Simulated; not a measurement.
Molecular dynamics of SiH₂Se₂F₂

The run: molecular dynamics of SiH₂Se₂F₂. Method and program: RKS PBE-d3bjatm/def2-SVP.

The geometry comes from this level: PBE0-D4/def2-TZVP. Figures and captions count atoms from 1; the log counts them from 0 in places.

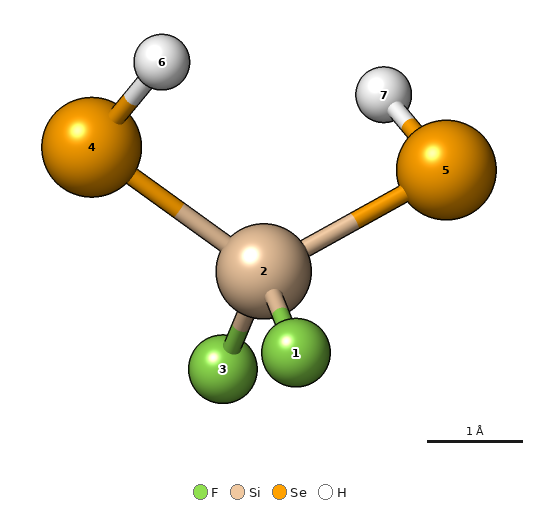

**Figure 1.** The structure as given in the input (ball-and-stick view, seen at a tilt; atoms are numbered from 1 in the order of the input).

## Input
```yaml
crystal:
  periodic: [false, false, false]
  atoms:
    - {symbol: F, position_ang: [1.266503, -0.660502, 1.466380]}
    - {symbol: Si, position_ang: [0.259416, -0.556723, 0.247272]}
    - {symbol: F, position_ang: [-0.020463, -2.039952, -0.235338]}
    - {symbol: Se, position_ang: [-1.766760, 0.214991, 0.843413]}
    - {symbol: Se, position_ang: [1.370392, 0.668701, -1.276025]}
    - {symbol: H, position_ang: [-1.227744, 1.566771, 1.042083]}
    - {symbol: H, position_ang: [0.179856, 0.738514, -2.133387]}
basis:
  gaussian: {orbitals: def2-SVP}
hamiltonian: {xc: {name: PBE}, dispersion: d3bjatm}
md: {timestep: 2 fs, n_steps: 30, ensemble: nve, temperature: 1500, initial_velocities: maxwell_boltzmann, seed: 564}
```

Hardware: 4 threads of Arm Neoverse V2, 23 GiB of memory available, shared host.

Launched with:
```bash
dft run in.yaml --threads 4 --pin off --events-out ev --progress --plain --max-ram 10444MiB
```

## Output
```
Functional definition: PBE
  name "PBE"
  cite "Perdew, Burke & Ernzerhof, Phys. Rev. Lett. 77, 3865 (1996) doi:10.1103/PhysRevLett.77.3865"
  parent pbe
  parameter kappa = 0.804
  parameter beta = 0.06672455060314922
  exchange = pbe_x(kappa = kappa, mu = beta*pi^2/3)
  correlation = pbe_c(beta = beta)
1300 factors; their error is unknown
mean field evaluation 1: about -143993.7849 eV, gradient 4.3e1 eV
mean field evaluation 2: about -143985.3067 eV, gradient 8.7e1 eV
mean field evaluation 4: about -143996.6222 eV, gradient 2.0e0 eV
mean field evaluation 8: about -143996.6324 eV, gradient 4.1e-2 eV
mean field evaluation 16: about -143996.3991 eV, gradient 7.8e-5 eV
mean field -143996.39913941 eV, -5291.7700641085 hartree, gradient 1.3e-5 eV, S^2 0.000000; 0 other end points of the search recorded, 0 dependent functions left out
the calculation of the forces begins
reference -143996.39916891 eV, -5291.7700651925 hartree; 51, 51 occupied and 69, 69 virtual orbitals, 1300 factors
md step     0: t =     0.00 fs  T =  1500.0 K  F+E_penalty+E_count = -143996.60549640 eV  E_kin = 0.969450 eV  conserved = -143995.63604641 eV  (27 SCF iters)
these checks for a lower state are left out or cut short: starts, cluster_reference, orbital_swaps, neighbouring_geometries, increment
1300 factors; their error is unknown
mean field -143996.31342857 eV, -5291.7669142931 hartree, gradient 1.2e-5 eV, S^2 0.000000; 0 other end points of the search recorded, 0 dependent functions left out
the calculation of the forces begins
reference -143996.31345805 eV, -5291.7669153766 hartree; 51, 51 occupied and 69, 69 virtual orbitals, 1300 factors
md step     1: t =     2.00 fs  T =  1374.8 K  F+E_penalty+E_count = -143996.51993323 eV  E_kin = 0.888538 eV  conserved = -143995.63139533 eV  (28 SCF iters, 5 dispersion substeps)
[... from here on the SCF iterations and repeated set-up lines of each step are left out, up to the last step ...]
md step     2: t =     4.00 fs  T =  1205.8 K  F+E_penalty+E_count = -143996.40672190 eV  E_kin = 0.779312 eV  conserved = -143995.62740945 eV  (28 SCF iters, 5 dispersion substeps)
md step     3: t =     6.00 fs  T =  1091.1 K  F+E_penalty+E_count = -143996.33174233 eV  E_kin = 0.705208 eV  conserved = -143995.62653434 eV  (28 SCF iters, 5 dispersion substeps)
md step     4: t =     8.00 fs  T =  1053.2 K  F+E_penalty+E_count = -143996.30846279 eV  E_kin = 0.680683 eV  conserved = -143995.62778025 eV  (28 SCF iters, 5 dispersion substeps)
md step     5: t =    10.00 fs  T =  1067.7 K  F+E_penalty+E_count = -143996.31876314 eV  E_kin = 0.690055 eV  conserved = -143995.62870852 eV  (27 SCF iters, 5 dispersion substeps)
md step     6: t =    12.00 fs  T =  1104.1 K  F+E_penalty+E_count = -143996.34435520 eV  E_kin = 0.713607 eV  conserved = -143995.63074800 eV  (27 SCF iters, 5 dispersion substeps)
md step     7: t =    14.00 fs  T =  1102.9 K  F+E_penalty+E_count = -143996.34658541 eV  E_kin = 0.712789 eV  conserved = -143995.63379673 eV  (28 SCF iters, 5 dispersion substeps)
md step     8: t =    16.00 fs  T =  1020.5 K  F+E_penalty+E_count = -143996.28862228 eV  E_kin = 0.659578 eV  conserved = -143995.62904436 eV  (29 SCF iters, 5 dispersion substeps)
md step     9: t =    18.00 fs  T =   926.6 K  F+E_penalty+E_count = -143996.22696333 eV  E_kin = 0.598849 eV  conserved = -143995.62811446 eV  (28 SCF iters, 5 dispersion substeps)
md step    10: t =    20.00 fs  T =   853.8 K  F+E_penalty+E_count = -143996.18078505 eV  E_kin = 0.551805 eV  conserved = -143995.62897980 eV  (28 SCF iters, 5 dispersion substeps)
md step    11: t =    22.00 fs  T =   786.4 K  F+E_penalty+E_count = -143996.13691843 eV  E_kin = 0.508273 eV  conserved = -143995.62864583 eV  (29 SCF iters, 5 dispersion substeps)
md step    12: t =    24.00 fs  T =   735.8 K  F+E_penalty+E_count = -143996.10178819 eV  E_kin = 0.475530 eV  conserved = -143995.62625828 eV  (28 SCF iters, 5 dispersion substeps)
md step    13: t =    26.00 fs  T =   741.5 K  F+E_penalty+E_count = -143996.10655643 eV  E_kin = 0.479217 eV  conserved = -143995.62733915 eV  (28 SCF iters, 5 dispersion substeps)
md step    14: t =    28.00 fs  T =   782.0 K  F+E_penalty+E_count = -143996.13513069 eV  E_kin = 0.505421 eV  conserved = -143995.62970948 eV  (29 SCF iters, 5 dispersion substeps)
md step    15: t =    30.00 fs  T =   828.8 K  F+E_penalty+E_count = -143996.16206768 eV  E_kin = 0.535664 eV  conserved = -143995.62640327 eV  (29 SCF iters, 5 dispersion substeps)
md step    16: t =    32.00 fs  T =   920.3 K  F+E_penalty+E_count = -143996.22375381 eV  E_kin = 0.594817 eV  conserved = -143995.62893729 eV  (29 SCF iters, 5 dispersion substeps)
md step    17: t =    34.00 fs  T =  1016.5 K  F+E_penalty+E_count = -143996.28942860 eV  E_kin = 0.656950 eV  conserved = -143995.63247810 eV  (29 SCF iters, 5 dispersion substeps)
md step    18: t =    36.00 fs  T =  1037.7 K  F+E_penalty+E_count = -143996.30468084 eV  E_kin = 0.670686 eV  conserved = -143995.63399533 eV  (29 SCF iters, 5 dispersion substeps)
md step    19: t =    38.00 fs  T =   961.0 K  F+E_penalty+E_count = -143996.25217845 eV  E_kin = 0.621068 eV  conserved = -143995.63111078 eV  (28 SCF iters, 5 dispersion substeps)
md step    20: t =    40.00 fs  T =   837.4 K  F+E_penalty+E_count = -143996.17157815 eV  E_kin = 0.541224 eV  conserved = -143995.63035367 eV  (29 SCF iters, 5 dispersion substeps)
md step    21: t =    42.00 fs  T =   702.1 K  F+E_penalty+E_count = -143996.08165116 eV  E_kin = 0.453778 eV  conserved = -143995.62787321 eV  (29 SCF iters, 5 dispersion substeps)
md step    22: t =    44.00 fs  T =   621.4 K  F+E_penalty+E_count = -143996.02479529 eV  E_kin = 0.401642 eV  conserved = -143995.62315309 eV  (28 SCF iters, 5 dispersion substeps)
md step    23: t =    46.00 fs  T =   671.7 K  F+E_penalty+E_count = -143996.06132655 eV  E_kin = 0.434090 eV  conserved = -143995.62723618 eV  (27 SCF iters, 5 dispersion substeps)
md step    24: t =    48.00 fs  T =   783.3 K  F+E_penalty+E_count = -143996.13818211 eV  E_kin = 0.506270 eV  conserved = -143995.63191220 eV  (28 SCF iters, 5 dispersion substeps)
md step    25: t =    50.00 fs  T =   848.8 K  F+E_penalty+E_count = -143996.18130419 eV  E_kin = 0.548605 eV  conserved = -143995.63269953 eV  (29 SCF iters, 5 dispersion substeps)
md step    26: t =    52.00 fs  T =   845.4 K  F+E_penalty+E_count = -143996.17615284 eV  E_kin = 0.546379 eV  conserved = -143995.62977426 eV  (29 SCF iters, 5 dispersion substeps)
md step    27: t =    54.00 fs  T =   802.9 K  F+E_penalty+E_count = -143996.15105212 eV  E_kin = 0.518882 eV  conserved = -143995.63217014 eV  (30 SCF iters, 5 dispersion substeps)
md step    28: t =    56.00 fs  T =   694.5 K  F+E_penalty+E_count = -143996.07891030 eV  E_kin = 0.448826 eV  conserved = -143995.63008398 eV  (28 SCF iters, 5 dispersion substeps)
md step    29: t =    58.00 fs  T =   560.2 K  F+E_penalty+E_count = -143995.98772690 eV  E_kin = 0.362048 eV  conserved = -143995.62567884 eV  (29 SCF iters, 5 dispersion substeps)
these checks for a lower state are left out or cut short: starts, cluster_reference, orbital_swaps, neighbouring_geometries, increment
1300 factors; their error is unknown
mean field -143995.74616689 eV, -5291.7460678108 hartree, gradient 9.6e-6 eV, S^2 0.000000; 0 other end points of the search recorded, 0 dependent functions left out
the calculation of the forces begins
reference -143995.74619622 eV, -5291.7460688886 hartree; 51, 51 occupied and 69, 69 virtual orbitals, 1300 factors
1300 factors; their error is unknown
mean field evaluation 256: about -143995.9800 eV, gradient 1.9e-1 eV
mean field -143995.74616689 eV, -5291.7460678108 hartree, gradient 9.4e-6 eV, S^2 0.000000; 1 other end points of the search recorded, 0 dependent functions left out
the calculation of the forces begins
reference -143995.74619622 eV, -5291.7460688886 hartree; 51, 51 occupied and 69, 69 virtual orbitals, 1300 factors
md step    30: t =    60.00 fs  T =   479.3 K  F+E_penalty+E_count = -143995.93694009 eV  E_kin = 0.309801 eV  conserved = -143995.62713932 eV  (29 SCF iters, 5 dispersion substeps)
```

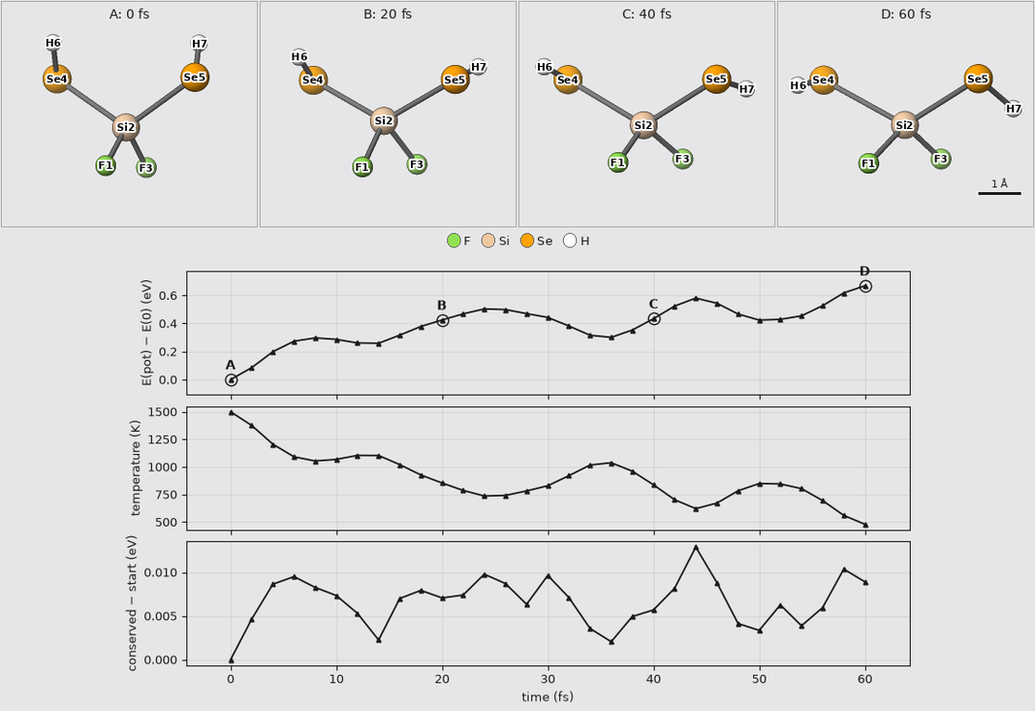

**Figure 2.** Frames of the molecular dynamics (ball-and-stick, seen on its broad side) above the curves, on which the letters mark them. The trajectory kept here has 31 frames over 60 fs. The temperature starts at 1500 K, ranges from 479 to 1500 K and averages 788 K over the second half. The potential energy ends 0.669 eV above its first value. The conserved quantity stays within 0.013 eV. After an unweighted best fit of the last frame on the first, the root-mean-square displacement is 0.80 Å, and H7 has moved furthest (1.44 Å).

```
Total energy: -143995.93696942 eV, -5291.7530796746 hartree
Atom 0 at     1.112306    -0.500039     1.740186 Å, force    -1.378260    -0.341900    -2.961767 eV/Å
Atom 1 at     0.256274    -0.517577     0.174095 Å, force     0.397696     0.902448     2.582455 eV/Å
Atom 2 at     0.144292    -1.936419    -0.642623 Å, force    -0.181922    -0.096107     0.742720 eV/Å
Atom 3 at    -1.933940     0.211130     1.013820 Å, force     1.378332    -0.534356    -0.866582 eV/Å
Atom 4 at     1.519850     0.621588    -1.400629 Å, force    -0.370481    -0.714432     0.020982 eV/Å
Atom 5 at    -1.182851     0.906302     2.083214 Å, force     0.046281     0.010378     0.116431 eV/Å
Atom 6 at     1.412014    -0.673869    -2.208285 Å, force     0.108354     0.773969     0.365761 eV/Å
Dipole moment:    -0.042293     0.119485    -0.182598 e Å
```

## Trajectory as extended XYZ (Å, eV, eV/Å), 14 of the 31 frames kept, from step=0 to step=30
```
7
Properties=species:S:1:pos:R:3:forces:R:3 step=0 time_fs=0.0 energy=-143996.60550 temperature=1500.0
F     1.2665   -0.6605    1.4664    1.0683  -0.0867   1.2738
Si    0.2594   -0.5567    0.2473   -0.5895   1.2874  -0.5977
F    -0.0205   -2.0400   -0.2353   -0.3180  -1.5515  -0.5134
Se   -1.7668    0.2150    0.8434   -0.4496  -0.1826   0.0291
Se    1.3704    0.6687   -1.2760    0.4429   0.1965  -0.0354
H    -1.2277    1.5668    1.0421    0.1238   0.3189   0.0478
H     0.1799    0.7385   -2.1334   -0.2780   0.0181  -0.2042
7
Properties=species:S:1:pos:R:3:forces:R:3 step=2 time_fs=4.0 energy=-143996.40672 temperature=1205.8
F     1.2283   -0.6609    1.4356    2.7777  -0.1988   3.4581
Si    0.2539   -0.5128    0.2691   -2.2758  -0.3032  -3.2431
F     0.0280   -2.0266   -0.2774   -0.2719  -0.2565  -0.0797
Se   -1.7735    0.2135    0.8541   -0.5953  -0.2232   0.0535
Se    1.3756    0.6539   -1.2766   -0.3891   0.4223  -0.8996
H    -1.1626    1.5141    1.1247    0.0955   0.5277   0.1176
H     0.1904    0.6004   -2.2474    0.6589   0.0317   0.5933
7
Properties=species:S:1:pos:R:3:forces:R:3 step=5 time_fs=10.0 energy=-143996.31876 temperature=1067.7
F     1.2123   -0.6643    1.4412    2.0353   0.0139   2.7435
Si    0.2236   -0.4521    0.2686   -1.0879  -2.2369  -2.9600
F     0.0962   -2.0083   -0.3407   -0.4588   0.9774   0.3984
Se   -1.7854    0.2114    0.8707   -0.3556   1.0237   0.4700
Se    1.3827    0.6334   -1.2804    0.8582   0.8477  -0.1242
H    -1.0776    1.5112    1.2633   -0.5372  -0.5592  -0.1677
H     0.3496    0.4034   -2.2831   -0.4539  -0.0666  -0.3599
7
Properties=species:S:1:pos:R:3:forces:R:3 step=7 time_fs=14.0 energy=-143996.34658 temperature=1102.9
F     1.2239   -0.6668    1.4743    0.1674   0.4647   0.5928
Si    0.1944   -0.4256    0.2471    1.1221  -3.0587  -0.8315
F     0.1372   -1.9876   -0.3795   -0.6699   1.1177   0.4833
Se   -1.7943    0.2121    0.8828   -1.1380   0.0434   0.2046
Se    1.3888    0.6216   -1.2838    0.7265   1.0008  -0.4611
H    -1.1072    1.4292    1.3328    0.0137   0.4635   0.1648
H     0.4178    0.2654   -2.3317   -0.2217  -0.0314  -0.1528
7
Properties=species:S:1:pos:R:3:forces:R:3 step=9 time_fs=18.0 energy=-143996.22696 temperature=926.6
F     1.2371   -0.6656    1.5127   -1.1057   0.7419  -0.9359
Si    0.1711   -0.4155    0.2209    2.5470  -2.9749   0.9095
F     0.1728   -1.9581   -0.4143   -0.8662   0.7155   0.4001
Se   -1.8054    0.2131    0.8953   -1.2687  -0.0436   0.1639
Se    1.3964    0.6118   -1.2881    0.0976   0.8048  -1.3814
H    -1.1397    1.4070    1.4247    0.1019   0.4454   0.1750
H     0.4554    0.1263   -2.3982    0.4942   0.3108   0.6689
7
Properties=species:S:1:pos:R:3:forces:R:3 step=12 time_fs=24.0 energy=-143996.10179 temperature=735.8
F     1.2392   -0.6526    1.5546   -1.7651   0.7265  -1.8448
Si    0.1627   -0.4288    0.1928    2.9309  -1.2003   2.6028
F     0.2128   -1.9055   -0.4614   -1.0061  -0.8078  -0.0630
Se   -1.8261    0.2151    0.9149   -0.5187   0.6616   0.4466
Se    1.4085    0.6002   -1.2990    0.9920   1.4709  -0.2746
H    -1.1884    1.4325    1.5775   -0.2453  -0.5968  -0.3654
H     0.6153   -0.0118   -2.3531   -0.3877  -0.2541  -0.5015
7
Properties=species:S:1:pos:R:3:forces:R:3 step=14 time_fs=28.0 energy=-143996.13513 temperature=782.0
F     1.2233   -0.6365    1.5648   -1.6241   0.5469  -1.7709
Si    0.1770   -0.4474    0.1906    2.3388   0.2880   3.0194
F     0.2293   -1.8768   -0.4928   -0.9930  -1.9078  -0.4109
Se   -1.8413    0.2178    0.9290   -0.6448  -0.5668  -0.3456
Se    1.4185    0.5957   -1.3076    0.6650   1.2908  -0.5742
H    -1.2595    1.3608    1.6249    0.3550   0.4084   0.2161
H     0.6865   -0.1258   -2.3672   -0.0969  -0.0596  -0.1339
7
Properties=species:S:1:pos:R:3:forces:R:3 step=16 time_fs=32.0 energy=-143996.22375 temperature=920.3
F     1.1945   -0.6160    1.5609   -0.9974   0.2818  -1.0626
Si    0.2041   -0.4647    0.2047    1.2722   1.0778   2.3395
F     0.2379   -1.8632   -0.5274   -0.9481  -2.2094  -0.4126
Se   -1.8578    0.2195    0.9425   -0.1353  -0.5831  -0.4590
Se    1.4298    0.5937   -1.3174    0.1131   0.6816  -1.1873
H    -1.2835    1.3379    1.6982    0.3120   0.2452   0.1527
H     0.7432   -0.2456   -2.3995    0.3834   0.5061   0.6294
7
Properties=species:S:1:pos:R:3:forces:R:3 step=18 time_fs=36.0 energy=-143996.30468 temperature=1037.7
F     1.1579   -0.5932    1.5488    0.2455  -0.0388   0.5595
Si    0.2379   -0.4765    0.2311   -0.3456   0.8934   0.1038
F     0.2387   -1.8669   -0.5650   -0.8509  -1.4592   0.0967
Se   -1.8745    0.2203    0.9552    0.7549   0.1887   0.0404
Se    1.4415    0.5931   -1.3293    0.4067   1.0687  -0.3155
H    -1.2640    1.3460    1.7891   -0.1769  -0.6319  -0.4594
H     0.8492   -0.2993   -2.3503   -0.0336  -0.0209  -0.0255
7
Properties=species:S:1:pos:R:3:forces:R:3 step=21 time_fs=42.0 energy=-143996.08165 temperature=702.1
F     1.1110   -0.5604    1.5455    2.2950  -0.3927   3.5393
Si    0.2815   -0.4861    0.2657   -2.9433   0.0195  -4.1907
F     0.2275   -1.8917   -0.6180   -0.5782   0.0788   1.1411
Se   -1.8968    0.2215    0.9739    0.7256  -0.8983  -0.8773
Se    1.4605    0.5965   -1.3477    0.2104   0.7998   0.0085
H    -1.2663    1.2209    1.8263    0.3165   0.4106   0.3903
H     0.9843   -0.4180   -2.3132   -0.0260  -0.0175  -0.0112
7
Properties=species:S:1:pos:R:3:forces:R:3 step=23 time_fs=46.0 energy=-143996.06133 temperature=671.7
F     1.1001   -0.5420    1.5748    1.9108  -0.3853   2.9302
Si    0.2928   -0.4917    0.2641   -2.8100  -0.3116  -4.0121
F     0.2138   -1.9093   -0.6430   -0.4147   0.5760   1.4772
Se   -1.9097    0.2207    0.9847    1.1248  -0.6332  -0.7105
Se    1.4740    0.6011   -1.3598   -0.1497  -0.0506  -0.4088
H    -1.2316    1.1699    1.8880    0.0975   0.1347   0.1804
H     1.0567   -0.5193   -2.3127    0.2412   0.6702   0.5436
7
Properties=species:S:1:pos:R:3:forces:R:3 step=25 time_fs=50.0 energy=-143996.18130 temperature=848.8
F     1.1042   -0.5268    1.6270    0.4483  -0.3209   0.4449
Si    0.2891   -0.4988    0.2413   -1.4728  -0.2569  -1.4944
F     0.1967   -1.9224   -0.6562   -0.3009   0.6616   1.4457
Se   -1.9203    0.2187    0.9942    1.7439  -0.0095  -0.1207
Se    1.4872    0.6057   -1.3726    0.0246   0.5854   0.4019
H    -1.1845    1.1373    1.9735   -0.4148  -0.5082  -0.4815
H     1.1604   -0.5338   -2.2425   -0.0282  -0.1515  -0.1959
7
Properties=species:S:1:pos:R:3:forces:R:3 step=28 time_fs=56.0 energy=-143996.07891 temperature=694.5
F     1.1145   -0.5088    1.7070   -1.0479  -0.3145  -2.2775
Si    0.2701   -0.5113    0.1956   -0.0118   0.3863   1.6442
F     0.1666   -1.9327   -0.6547   -0.2201   0.2625   1.0494
Se   -1.9303    0.2152    1.0074    1.0835  -0.8829  -1.2441
Se    1.5070    0.6149   -1.3900   -0.2171   0.0213   0.3000
H    -1.2020    0.9812    2.0047    0.3385   0.3481   0.5439
H     1.3087   -0.6170   -2.2053    0.0749   0.1793  -0.0158
7
Properties=species:S:1:pos:R:3:forces:R:3 step=30 time_fs=60.0 energy=-143995.93694 temperature=479.3
F     1.1123   -0.5000    1.7402   -1.3783  -0.3419  -2.9618
Si    0.2563   -0.5176    0.1741    0.3977   0.9024   2.5825
F     0.1443   -1.9364   -0.6426   -0.1819  -0.0961   0.7427
Se   -1.9339    0.2111    1.0138    1.3783  -0.5344  -0.8666
Se    1.5198    0.6216   -1.4006   -0.3705  -0.7144   0.0210
H    -1.1829    0.9063    2.0832    0.0463   0.0104   0.1164
H     1.4120   -0.6739   -2.2083    0.1084   0.7740   0.3658
```

## Key numbers

- outcome: finished
- mean temperature over the second half: 788 K
- trajectory: 30 steps, 60 fs
- ensemble: nve
- temperature in the input: 1500 K
- time step: 2 fs
- potential energy (last step): −143995.9370 eV
- mean-field energy (last step): −143995.7462 eV
- dispersion energy (last step): −0.1908 eV
- SCF solution under orbital rotations (last step): stable
- largest force (length of the vector) (last step): 3.285 eV/Å
- dipole moment (last step): 1.07 D
- wall time: 39 s (CPU time 2.4 min)
- peak memory: 0.44 GiB

## Remarks

So short a trajectory is not equilibrated.
